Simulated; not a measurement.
# Pb on the Al site in AlP: how the atoms around it move

Pb on the Al site in AlP, a crystal with space group F4̄3m: charge state +1, in a supercell of 54 atoms whose total spin moment was set to 2 μB. The atoms were relaxed with r²SCAN.

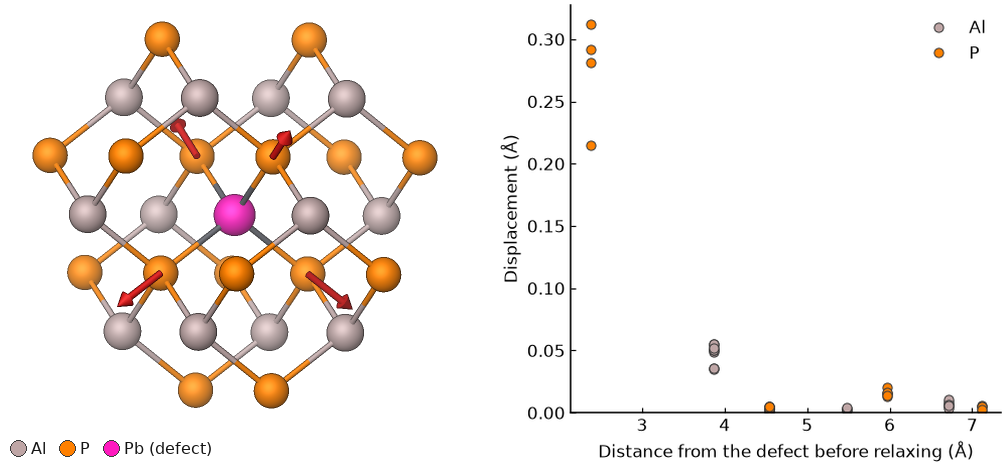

Left: the surroundings of the defect before relaxing, with arrows 5 times as long as the displacements. Right: how far each other atom moves.

The nearest neighbours of the Pb atom are four P. Their distance from it grows from 2.37 to 2.65 Å on average. The largest displacement of another atom is 0.31 Å; beyond 5.8 Å, half the shortest distance between a defect and its periodic image, no atom moves by more than 0.03 Å.

Measured cost: 17 min on 4 threads of Arm Neoverse V1, shared host (relaxation of atoms, r2SCAN, spin-polarised, Al26P27Pb, 54 atoms, charge +1, k-mesh 2×2×2, cutoff 500 eV).
